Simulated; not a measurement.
# The vacancy V_Cd in CdS (F-43m) at charge 0

Aim: the structure, spin and electronic states of V_Cd in CdS (F-43m) with charge 0. The model is a cell of 54 host atoms with 1 Cd taken out.

Calculated with an electronic-structure code; plane-wave PAW DFT, r2SCAN; relaxation and single points of a defect supercell.

**1. The structure**

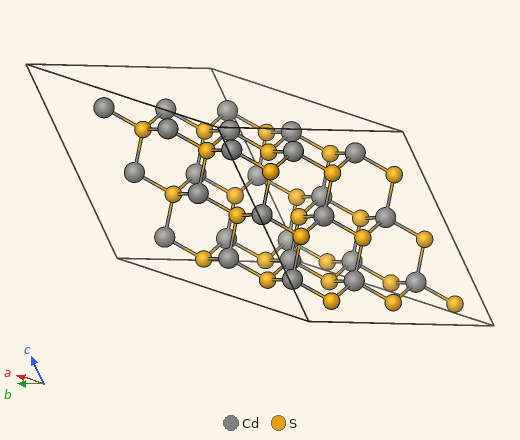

The cell as given, from a free direction (cadmium grey, sulfur orange).

The cell holds 53 atoms: 26 Cd and 27 S. Cell: a = 12.471 Å, b = 12.471 Å, c = 12.471 Å, α = 60.0°, β = 60.0°, γ = 60.0°. It derives from CdS (space group F-43m). Nearest the centre at fractional (0.667, 0.333, 0.667): S40 at 2.55 Å, S22 at 2.55 Å, S24 at 2.55 Å, S28 at 2.55 Å, Cd50 at 4.16 Å, Cd45 at 4.16 Å, Cd37 at 4.16 Å, Cd5 at 4.16 Å.

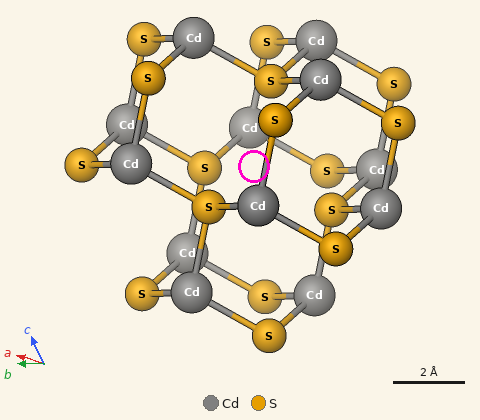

The atoms within 5 Å of the centre. A ring marks the centre wherever it is empty.

Coordinates:

```xyz
53
Lattice="0.0000 8.8180 8.8180 8.8180 0.0000 8.8180 8.8180 8.8180 0.0000" Properties=species:S:1:pos:R:3 pbc="T T T"
Cd    0.0000    0.0000    0.0000
S     4.4090    4.4090    4.4090
Cd    2.9393    2.9393    0.0000
S     7.3484    7.3484    4.4090
Cd    5.8787    5.8787    0.0000
S    10.2877   10.2877    4.4090
Cd    2.9393    0.0000    2.9393
S     7.3484    4.4090    7.3484
Cd    5.8787    2.9393    2.9393
S    10.2877    7.3484    7.3484
Cd    8.8180    5.8787    2.9393
S    13.2270   10.2877    7.3484
Cd    5.8787    0.0000    5.8787
S    10.2877    4.4090   10.2877
Cd    8.8180    2.9393    5.8787
S    13.2270    7.3484   10.2877
Cd   11.7574    5.8787    5.8787
S    16.1664   10.2877   10.2877
Cd    0.0000    2.9393    2.9393
S     4.4090    7.3484    7.3484
Cd    2.9393    5.8787    2.9393
S     7.3484   10.2877    7.3484
Cd    5.8787    8.8180    2.9393
S    10.2877   13.2270    7.3484
Cd    2.9393    2.9393    5.8787
S     7.3484    7.3484   10.2877
Cd    5.8787    5.8787    5.8787
S    10.2877   10.2877   10.2877
Cd    8.8180    8.8180    5.8787
S    13.2270   13.2270   10.2877
Cd    5.8787    2.9393    8.8180
S    10.2877    7.3484   13.2270
Cd    8.8180    5.8787    8.8180
S    13.2270   10.2877   13.2270
Cd   11.7574    8.8180    8.8180
S    16.1664   13.2270   13.2270
Cd    0.0000    5.8787    5.8787
S     4.4090   10.2877   10.2877
Cd    2.9393    8.8180    5.8787
S     7.3484   13.2270   10.2877
Cd    5.8787   11.7574    5.8787
S    10.2877   16.1664   10.2877
Cd    2.9393    5.8787    8.8180
S     7.3484   10.2877   13.2270
Cd    5.8787    8.8180    8.8180
S    10.2877   13.2270   13.2270
S    13.2270   16.1664   13.2270
Cd    5.8787    5.8787   11.7574
S    10.2877   10.2877   16.1664
Cd    8.8180    8.8180   11.7574
S    13.2270   13.2270   16.1664
Cd   11.7574   11.7574   11.7574
S    16.1664   16.1664   16.1664
```

Screening for the image-charge correction: ε∞ = 6.49, ε0 = 10.34, computed on the host (DFPT, PBEsol, on the r2SCAN cell), and a cell off the functional's own equilibrium shifts the ionic part.

The cell's shortest repeat is 12.5 Å.

Spin is on, and the cell's moment is fixed at 2 μB.

**2. Relaxation, r2SCAN**

Random displacements of about 0.05 Å break the site symmetry at the start, so that the relaxation can reach a distorted minimum if there is one. Forces are taken at one point at (¼, ¼, ¼). The moment is locked at 2 μB to get this spin state; other moments, where tried, are runs of their own.

Contents of q0_M2.relax/input.yaml:

```yaml
crystal:
  lattice:
    - [0.0, 2.93934313, 2.93934313]
    - [2.93934313, 0.0, 2.93934313]
    - [2.93934313, 2.93934313, 0.0]
  atoms:
    - { symbol: Cd, position: [0.0, 0.0, 0.0] }
    - { symbol: S, position: [0.75, 0.75, 0.75] }
  supercell: [3, 3, 3]
  defects: [{ vacancy: 46 }]
basis:
  ecutwfc: 500
  xc_grid: 2
hamiltonian:
  xc: r2scan
  pseudopotentials: { kind: paw, paw: { folder: soft_1 } }
kpoints:
  mp_grid: { grid: [1, 1, 1], shift: [0.25, 0.25, 0.25] }
magnetization:
  spin_polarized: true
  initial_magnetization: 2
  spin_locking: { lock_magnetization: hard }
scf:
  occupations: { method: fixed }
  max_iter: 100
output:
  forces: true
  charged_corrections: { epsilon: 6.49, static_epsilon: 10.34 }
relax:
  f_tol: 0.02
  max_steps: 80
  random_displacement: { amplitude: 0.05, seed: 563 }
checkpoint:
  write: "../q0_M2.relax.run"
  compress: false
  write_wavefunctions: true
  write_every: 100000
```

Launch:

```sh
$ dft run input.yaml --threads 6 --pin off --max-ram 37683MiB --backend cuda --events-out ev --progress --plain --runs-dir out
```

Numbers of over 12 decimals in the logs are rounded to 6 here.

Output:

```text
[... repeated set-up lines and file paths are left out, and long positions are rounded to six places ...]
Warning: This run holds its total moment fixed (magnetization.spin_locking.lock_magnetization: hard) and mixes its density by anderson or broyden (scf.mixing.algorithm, typed or taken by auto). [...]
Engine: dft, x86_64-unknown-linux-gnu
Pseudopotentials: kind: paw
Pseudopotential: Cd, paw, valence charge 20, recommended cutoff 500 eV (meta_gga), soft_1/Cd.paw
Pseudopotential: S, paw, valence charge 6, recommended cutoff 500 eV (meta_gga), soft_1/S.paw
Functional definition: r2SCAN
  parameter k0 = 0.174
  parameter k1 = 0.065
  parameter a1 = 4.9479
  exchange = r2scan_x(k0 = k0, k1 = k1, a1 = a1)
  correlation = r2scan_c
device memory: the entry about to start is reckoned to put 9.6 GiB on a device that reports 62.3 GiB free
GPU FFT provider: cuFFT
GPU libraries: cuBLAS 13.8.2, cuFFT 12.4.0, cuSOLVER 12.3.4
Crystal: 53 atoms, lattice volume = 1371.338 Å³
Basis set: ecut = 500 eV, 34717 PW (Γ), exchange–correlation on 192×192×192 points (8 copies of the dense FFT grid, shifted against one another)
Bands: 411, of which v1, the nominal top of the filled ones, is band 341 counted from 1 (340 counted from 0)
Symmetry: 1 space group operations
k-points: 1
Non-local potential: Cd, projectors of the file, l = 0: 3, l = 1: 2, l = 2: 2, l = 3: 1
Non-local potential: S, projectors of the file, l = 0: 2, l = 1: 2, l = 2: 1
PAW form: soft (Blöchl's): semilocal exchange-correlation on the pseudo side does not see the compensation charge
PAW frozen core: Cd, regenerated for the run's functional (the file was generated under x = pbe(κ = 0.804, μ = 0.219515), c = pbe(β = 0.066725))
PAW frozen core: S, regenerated for the run's functional (the file was generated under x = pbe(κ = 0.804, μ = 0.219515), c = pbe(β = 0.066725))
PAW one-centre angular grid: Cd, 590 points (default); XC on 160 Gauss nodes
PAW one-centre angular grid: S, 302 points (default); XC on 160 Gauss nodes
Initial density: superposition of atomic densities (chi_scale 0.1, normalization cell, long waves kept (reshape's long-wave potential 0.15 eV rms))
Starting moments: Σ|m| = 2 μB on 53 of 53 sites
Initial wavefunctions: pseudopotential atomic-orbital guess
GPU buffer pool allocated for 884736 grid points (all kernels)
GPU transforms: local potential: pruned to the plane-wave sphere, on 90×90×90; band sums: pruned to the plane-wave sphere, on 96×96×96
Functional: x = r2scan, c = r2scan; τ floored in thin density (d = 2e-4 eV/Å³)
iter 1 solved again at ethr=1.64e-3 eV; its pass at ethr=3.10e-3 eV (dr2=1.12e1 eV) is discarded
SCF iter   1: F=—  HF=-239467.889559 eV  |F-HF|=—  |Δ(HF+E_count)|=         —  Δρ=1.68e-2 (↑1.52e-2 ↓1.68e-2)  dr2=1.12e1  dr2_τ=1.16e-1  dr2_m=1.42e-1  M=2.000 μB ∫|m|=2.102 μB  β_m=1.20  ethr=1.64e-3  ⟨swp⟩=1.0  Hψ=3284  notcnv=0  defer=120
preconditioner: auto → Resta (q_TF=auto, 2.428 Å⁻¹)  ε∞=4.2  [insulator: Δε(μ)=0.159 eV  Ē_g=12.190 eV  n_scr=330 (ndim 8)  ℏωp=21.8 eV  f_vac=0.087  ε∞_Penn≈4.2]
spin=Collinear: Resta preconditioning applied to the charge; magnetization (m = ρ↑ − ρ↓) channel mixes plain (no charge-response kernel on spin).
SCF iter   2: F=—  HF=-239467.753083 eV  |F-HF|=—  |Δ(HF+E_count)|=   1.36e-1  Δρ=1.09e-2 (↑1.08e-2 ↓1.09e-2)  dr2=5.66e0  dr2_τ=8.51e-2  dr2_m=1.12e-2  M=2.000 μB ∫|m|=2.319 μB  β_m=1.20  ethr=1.64e-3  ⟨swp⟩=2.0  Hψ=1132  notcnv=0  defer=136  κ⁻¹=1.0e0(r=1)
SCF iter   3: F=—  HF=-239467.943664 eV  |F-HF|=—  |Δ(HF+E_count)|=   1.91e-1  Δρ=5.58e-3 (↑4.80e-3 ↓5.58e-3)  dr2=1.27e0  dr2_τ=1.44e-2  dr2_m=5.84e-2  M=2.000 μB ∫|m|=2.409 μB  β_m=1.20  ethr=8.31e-4  ⟨swp⟩=2.5  Hψ=1367  notcnv=0  defer=136  κ⁻¹=1.5e-1(r=2)
SCF iter   4: F=—  HF=-239468.222832 eV  |F-HF|=—  |Δ(HF+E_count)|=   2.79e-1  Δρ=7.15e-3 (↑3.26e-3 ↓7.15e-3)  dr2=2.83e0  dr2_τ=1.28e-2  dr2_m=1.12e-1  M=2.000 μB ∫|m|=2.370 μB  β_m=1.20  ethr=1.86e-4  ⟨swp⟩=2.0  Hψ=1132  notcnv=0  defer=136  κ⁻¹=5.4e-2(r=3)
SCF iter   5: F=—  HF=-239468.239439 eV  |F-HF|=—  |Δ(HF+E_count)|=   1.66e-2  Δρ=7.63e-3 (↑3.25e-3 ↓7.63e-3)  dr2=3.14e0  dr2_τ=1.53e-2  dr2_m=1.39e-1  M=2.000 μB ∫|m|=2.386 μB  β_m=1.20  ethr=1.86e-4  ⟨swp⟩=1.0  Hψ=800  notcnv=0  defer=127  κ⁻¹=9.0e-4(r=4)
SCF iter   6: F=—  HF=-239468.077012 eV  |F-HF|=—  |Δ(HF+E_count)|=   1.62e-1  Δρ=2.81e-3 (↑2.60e-3 ↓2.81e-3)  dr2=4.03e-1  dr2_τ=2.31e-3  dr2_m=1.11e-2  M=2.000 μB ∫|m|=2.315 μB  β_m=1.20  ethr=1.86e-4  ⟨swp⟩=3.0  Hψ=1359  notcnv=0  defer=136  κ⁻¹=4.0e-4(r=5)
SCF iter   7: F=—  HF=-239468.263117 eV  |F-HF|=—  |Δ(HF+E_count)|=   1.86e-1  Δρ=7.25e-3 (↑1.16e-3 ↓7.25e-3)  dr2=2.23e0  dr2_τ=1.51e-2  dr2_m=1.76e-1  M=2.000 μB ∫|m|=2.392 μB  β_m=1.20  ethr=5.91e-5  ⟨swp⟩=3.0  Hψ=1614  notcnv=0  defer=136  κ⁻¹=2.3e-4(r=6)
SCF iter   8: F=—  HF=-239468.288667 eV  |F-HF|=—  |Δ(HF+E_count)|=   2.55e-2  Δρ=6.30e-3 (↑1.09e-3 ↓6.30e-3)  dr2=1.78e0  dr2_τ=1.07e-2  dr2_m=1.25e-1  M=2.000 μB ∫|m|=2.360 μB  β_m=1.20  ethr=5.91e-5  ⟨swp⟩=2.0  Hψ=1153  notcnv=0  defer=136  κ⁻¹=2.1e-4(r=7)
SCF iter   9: F=—  HF=-239468.274037 eV  |F-HF|=—  |Δ(HF+E_count)|=   1.46e-2  Δρ=5.48e-3 (↑1.03e-3 ↓5.48e-3)  dr2=1.34e0  dr2_τ=7.99e-3  dr2_m=9.52e-2  M=2.000 μB ∫|m|=2.340 μB  β_m=1.20  ethr=5.91e-5  ⟨swp⟩=2.0  Hψ=1149  notcnv=0  defer=134  κ⁻¹=2.1e-4(r=8)
SCF iter  10: F=—  HF=-239468.230246 eV  |F-HF|=—  |Δ(HF+E_count)|=   4.38e-2  Δρ=2.69e-3 (↑5.80e-4 ↓2.69e-3)  dr2=3.54e-1  dr2_τ=2.06e-3  dr2_m=2.16e-2  M=2.000 μB ∫|m|=2.317 μB  β_m=1.20  ethr=5.91e-5  ⟨swp⟩=3.0  Hψ=1663  notcnv=0  defer=136  κ⁻¹=1.2e-4(r=8)
SCF iter  11: F=—  HF=-239468.221988 eV  |F-HF|=—  |Δ(HF+E_count)|=   8.26e-3  Δρ=1.51e-3 (↑3.91e-4 ↓1.51e-3)  dr2=1.10e-1  dr2_τ=6.04e-4  dr2_m=6.46e-3  M=2.000 μB ∫|m|=2.307 μB  β_m=1.20  ethr=5.19e-5  ⟨swp⟩=2.0  Hψ=1127  notcnv=0  defer=136  κ⁻¹=1.5e-4(r=8)
SCF iter  12: F=—  HF=-239468.196003 eV  |F-HF|=—  |Δ(HF+E_count)|=   2.60e-2  Δρ=6.78e-4 (↑2.80e-4 ↓6.78e-4)  dr2=2.21e-2  dr2_τ=1.40e-4  dr2_m=1.22e-3  M=2.000 μB ∫|m|=2.308 μB  β_m=1.20  ethr=1.61e-5  ⟨swp⟩=2.0  Hψ=1346  notcnv=0  defer=136  κ⁻¹=1.7e-4(r=8)
SCF iter  13: F=—  HF=-239468.205136 eV  |F-HF|=—  |Δ(HF+E_count)|=   9.13e-3  Δρ=9.99e-4 (↑1.85e-4 ↓9.99e-4)  dr2=3.93e-2  dr2_τ=1.91e-4  dr2_m=2.90e-3  M=2.000 μB ∫|m|=2.310 μB  β_m=1.20  ethr=3.25e-6  ⟨swp⟩=2.5  Hψ=1342  notcnv=0  defer=136  κ⁻¹=1.0e-4(r=8)
SCF iter  14: F=—  HF=-239468.212729 eV  |F-HF|=—  |Δ(HF+E_count)|=   7.59e-3  Δρ=1.02e-3 (↑2.00e-4 ↓1.02e-3)  dr2=4.34e-2  dr2_τ=2.15e-4  dr2_m=2.95e-3  M=2.000 μB ∫|m|=2.310 μB  β_m=1.20  ethr=3.25e-6  ⟨swp⟩=2.0  Hψ=1117  notcnv=0  defer=132  κ⁻¹=3.2e-5(r=8)
[...]
SCF iter   5: F=—  HF=-239468.709204 eV  |F-HF|=—  |Δ(HF+E_count)|=   1.68e-2  Δρ=1.00e-4 (↑6.09e-5 ↓1.00e-4)  dr2=4.40e-4  dr2_τ=4.39e-6  dr2_m=2.25e-5  M=2.000 μB ∫|m|=2.321 μB  β_m=1.20  ethr=5.70e-8  ⟨swp⟩=2.5  Hψ=1147  notcnv=0  defer=127  κ⁻¹=3.2e-4(r=4)
SCF iter   6: F=—  HF=-239468.709056 eV  |F-HF|=—  |Δ(HF+E_count)|=   1.48e-4  Δρ=2.87e-5 (↑2.62e-5 ↓2.87e-5)  dr2=4.31e-5  dr2_τ=4.52e-7  dr2_m=5.21e-7  M=2.000 μB ∫|m|=2.320 μB  β_m=1.20  ethr=5.70e-8  ⟨swp⟩=2.0  Hψ=1141  notcnv=0  defer=127  κ⁻¹=5.9e-5(r=5)
SCF iter   7: F=—  HF=-239468.727059 eV  |F-HF|=—  |Δ(HF+E_count)|=   1.80e-2  Δρ=1.13e-5 (↑1.13e-5 ↓1.07e-5)  dr2=9.31e-6  dr2_τ=8.32e-8  dr2_m=2.98e-7  M=2.000 μB ∫|m|=2.321 μB  β_m=1.20  ethr=6.32e-9  ⟨swp⟩=2.0  Hψ=1124  notcnv=0  defer=127  κ⁻¹=5.1e-5(r=6)
SCF iter   8: F=—  HF=-239468.727062 eV  |F-HF|=—  |Δ(HF+E_count)|=   2.59e-6  Δρ=1.19e-5 (↑6.72e-6 ↓1.19e-5)  dr2=8.56e-6  dr2_τ=5.10e-8  dr2_m=2.75e-7  M=2.000 μB ∫|m|=2.321 μB  β_m=1.20  ethr=1.37e-9  ⟨swp⟩=2.0  Hψ=1122  notcnv=0  defer=127  κ⁻¹=2.5e-5(r=7)
SCF iter   9: F=—  HF=-239468.727062 eV  |F-HF|=—  |Δ(HF+E_count)|=   4.14e-8  Δρ=9.03e-6 (↑6.29e-6 ↓9.03e-6)  dr2=5.49e-6  dr2_τ=2.97e-8  dr2_m=9.86e-8  M=2.000 μB ∫|m|=2.321 μB  β_m=1.20  ethr=1.25e-9  ⟨swp⟩=2.0  Hψ=909  notcnv=0  defer=127  κ⁻¹=7.1e-6(r=8)
SCF iter  10: F=—  HF=-239468.727062 eV  |F-HF|=—  |Δ(HF+E_count)|=   1.97e-7  Δρ=6.75e-6 (↑3.64e-6 ↓6.75e-6)  dr2=2.04e-6  dr2_τ=2.03e-8  dr2_m=1.21e-7  M=2.000 μB ∫|m|=2.320 μB  β_m=1.20  ethr=8.05e-10  ⟨swp⟩=2.5  Hψ=1142  notcnv=0  defer=127  κ⁻¹=1.3e-5(r=8)
SCF iter  11: F=—  HF=-239468.727062 eV  |F-HF|=—  |Δ(HF+E_count)|=   4.75e-8  Δρ=3.00e-6 (↑2.70e-6 ↓3.00e-6)  dr2=2.58e-7  dr2_τ=4.08e-9  dr2_m=6.42e-9  M=2.000 μB ∫|m|=2.321 μB  β_m=1.20  ethr=2.99e-10  ⟨swp⟩=2.0  Hψ=1140  notcnv=0  defer=127  κ⁻¹=8.2e-6(r=8)
SCF iter  12: F=—  HF=-239468.727062 eV  |F-HF|=—  |Δ(HF+E_count)|=   1.22e-7  Δρ=1.39e-6 (↑1.33e-6 ↓1.39e-6)  dr2=5.77e-8  dr2_τ=8.68e-10  dr2_m=9.26e-10  M=2.000 μB ∫|m|=2.320 μB  β_m=1.20  ethr=1.47e-11  ⟨swp⟩=4.0  Hψ=2432  notcnv=0  κ⁻¹=3.3e-5(r=8)
SCF iter  13: F=-239468.727062 eV  HF=-239468.727062 eV  |F-HF|=3.64e-9  |Δ(HF+E_count)|=   4.76e-8  Δρ=3.76e-7 (↑3.52e-7 ↓3.76e-7)  dr2=7.90e-9  dr2_τ=5.19e-11  dr2_m=2.35e-10  M=2.000 μB ∫|m|=2.320 μB  ethr=8.46e-12  ⟨swp⟩=3.0  Hψ=1941  notcnv=0
SCF 6 converged in 13 iterations: F = -239468.727062 eV  dr2 = 7.90e-9
relax step   6: F+E_penalty+E_count = -239468.72706236 eV  Δ(F+E_penalty+E_count) = -3.459e-4 eV  max|allowed force component| = 1.647e-2 eV/Å  Δτ_max = 0.0215 Å  (13 SCF iters, accepted)
NSCF: frozen V_eff on 1 k-points
the band table was solved once a step of the walk had ended and its energy, with any forces and stress, was formed, with the checks that follow a solve (4444 applications of the Hamiltonian). They found nothing against the state; [...]
iter 1 solved again at ethr=1.16e-12 eV; its pass at ethr=3.10e-3 eV (dr2=7.93e-9 eV) is discarded
SCF iter   1: F=—  HF=-239468.727062 eV  |F-HF|=—  |Δ(HF+E_count)|=         —  Δρ=3.76e-7 (↑3.53e-7 ↓3.76e-7)  dr2=7.92e-9  dr2_τ=5.21e-11  dr2_m=2.38e-10  M=2.000 μB ∫|m|=2.320 μB  β_m=1.20  ethr=1.16e-12  ⟨swp⟩=2.0  Hψ=2964  notcnv=0
SCF iter   2: F=-239468.727062 eV  HF=-239468.727062 eV  |F-HF|=2.07e-9  |Δ(HF+E_count)|=   3.73e-9  Δρ=2.71e-7 (↑2.66e-7 ↓2.71e-7)  dr2=4.93e-9  dr2_τ=2.23e-11  dr2_m=2.40e-11  M=2.000 μB ∫|m|=2.320 μB  ethr=1.16e-12  ⟨swp⟩=3.0  Hψ=1619  notcnv=0
SCF 7 converged in 2 iterations: F = -239468.727062 eV  dr2 = 4.93e-9
NSCF: frozen V_eff on 1 k-points
the band table was solved once a step of the walk had ended and its energy, with any forces and stress, was formed, with the checks that follow a solve (3279 applications of the Hamiltonian). They found nothing against the state; [...]
SCF converged after 2 iterations
Stability not checked: this state was not tested for a lower state beside it, because the mixer in use, unlike msr1, does not test its closes by its own steps (another_mixer; see scf.mixing.algorithm and scf.lower_state_search)
Magnetization: 2.0000 μB (342.0000 up, 340.0000 down)
Absolute magnetization: 2.3230 μB (∫|ρ↑−ρ↓|, with the PAW one-centre terms)
Spin contamination: 0.0081 ħ² per cell (⟨S²⟩ above its minimum at these occupations)
Per-site moments (μB) at R_I (Å): [(0.00133851, 1.048714), (0.082462, 1.052064), (0.00143189, 1.050462), [... 50 left out ...]
Free energy (F): -239468.727062 eV
Harris-Foulkes:  -239468.727062 eV  (|F-HF|=2.07e-9)
Internal energy: -239468.727062 eV  (E = F + TS)
E sigma→0 (E₀):  -239468.727062 eV
Fermi energy:    5.931676 (↑ 5.931676, ↓ 5.855750) eV
--- Per-component energies (eV) ---
  E_band       = -14270.770359
  E_kinetic    = 14287.093467
  E_local      = -108589.064335  (includes V_loc(G=0)·N_el)
  E_nonlocal   = 4085.140414
  E_hartree    = 49403.197127
  E_xc         = -6120.976151
  E_vxc        = -8023.982637  (∫ρ·V_xc dr)
  E_paw        = -123828.057817  (= ΣΔE_a)
  E_vpaw       = -15336.938940  (= ΣTr[D̂ρ^β])
  E_aug_tail   = 0.000364  (compensation charges beyond the density's cutoff)
  E_vtau       = 500.586346  (kinetic-family band-sum trace: ∫τ·v_τ [+ j·A + Jᵃ·Aᵃ] dr)
  E_ewald      = -68688.412546
  E_core_change = -17.647585  (= ΣΔE_core)
  E_smearing   = -0.000000  (= −TS)
  E_closure    = 0.000000  (closes the sum)
  Σ components = -239468.727062   (vs F -239468.727062, Δ=0.00e0)
--- Forces (eV/Å), atoms counted from 1 ---
  atom   1  Cd     0.00147052    -0.00268001    -0.00799084
  atom   2  S     -0.00110822     0.00234474     0.00457973
  [... 2 atoms left out ...]
  atom   5  Cd    -0.00202146    -0.00753872    -0.01435100
  [... 16 atoms left out ...]
  atom  22  S      0.00237921     0.00754958     0.00763563
  [... 1 atom left out ...]
  atom  24  S      0.00259819     0.00747396     0.00850780
  atom  25  Cd    -0.00357496    -0.00919312    -0.01044038
  [... 2 atoms left out ...]
  atom  28  S      0.00063025     0.00585260     0.00583909
  [... 8 atoms left out ...]
  atom  37  Cd    -0.00256822    -0.00704712    -0.01011126
  [... 2 atoms left out ...]
  atom  40  S      0.00228795     0.00320727     0.00455506
  [... 2 atoms left out ...]
  atom  43  Cd    -0.00017404    -0.00412208    -0.01108429
  [... 6 atoms left out ...]
  atom  50  Cd    -0.00699167    -0.00673700    -0.01160123
  [... 1 atom left out ...]
  atom  52  Cd     0.00218544    -0.00387698    -0.00641545
  [... 1 atom left out ...]
  max |Σ_I F_I| component: 1.31e-3 eV/Å
--- Band table (eV) ---
  k-point 0 ↑: bands = ["-98.1787", "-98.1208", "-98.1195", "-98.1194", [... 403 left out ...] "13.6300", "13.6947", "13.6963", "13.7555"]
  k-point 0 ↓: bands = ["-98.1714", "-98.1152", "-98.1139", "-98.1138", [... 403 left out ...] "13.6577", "13.7125", "13.7144", "13.7726"]
--- Relaxed structure (6 steps of the walk, 6 accepted, 0 SCFs on fresh bases) ---
  F+E_penalty+E_count = -239468.72706236 eV   max|allowed force component| = 1.647e-2 eV/Å
  atoms:
    - { symbol: Cd, position: [-0.000613, 0.000924, -0.001135] }
    - { symbol: S, position: [0.249610, 0.250713, 0.249434] }
    [... 2 atoms left out ...]
    - { symbol: Cd, position: [-0.003023, 0.003815, 0.664985] }
    [... 16 atoms left out ...]
    - { symbol: S, position: [0.591634, 0.258611, 0.591412] }
    [... 1 atom left out ...]
    - { symbol: S, position: [0.583331, 0.250226, 0.917798] }
    - { symbol: Cd, position: [0.336892, 0.332277, -0.003370] }
    [... 2 atoms left out ...]
    - { symbol: S, position: [0.583270, 0.585200, 0.582880] }
    [... 8 atoms left out ...]
    - { symbol: Cd, position: [0.665517, 0.003686, -0.003332] }
    [... 2 atoms left out ...]
    - { symbol: S, position: [0.917876, 0.250352, 0.583018] }
    [... 2 atoms left out ...]
    - { symbol: Cd, position: [0.665526, 0.332332, -0.000488] }
    [... 6 atoms left out ...]
    - { symbol: Cd, position: [0.665436, 0.663947, 0.336281] }
    [... 1 atom left out ...]
    - { symbol: Cd, position: [0.665428, 0.666919, 0.664943] }
    [... 1 atom left out ...]
```

The job ended after 22 s (1 × NVIDIA H100 80GB HBM3 with 6 threads of AMD EPYC 7R13 (Zen 3), shared host; peak memory 3.3 GiB).

(Part 1 of 2 ends here.)

[Logs are printed without paths, hosts, clocks, repeated set-up lines and the standing remarks that a program may print on its own settings, such as how far it seeks lower states.]

[Hosts, paths, dates, database ids (printed as entryN), source tags and the programs' standing remarks are cut or masked in the printed files.]

[A defect's name tells the site on which it was built; relaxed atoms can leave that site.]

[For some hosts the program warned that the k-mesh of the response run may be too coarse for force constants and the static dielectric constant; such warnings are not shown here.]
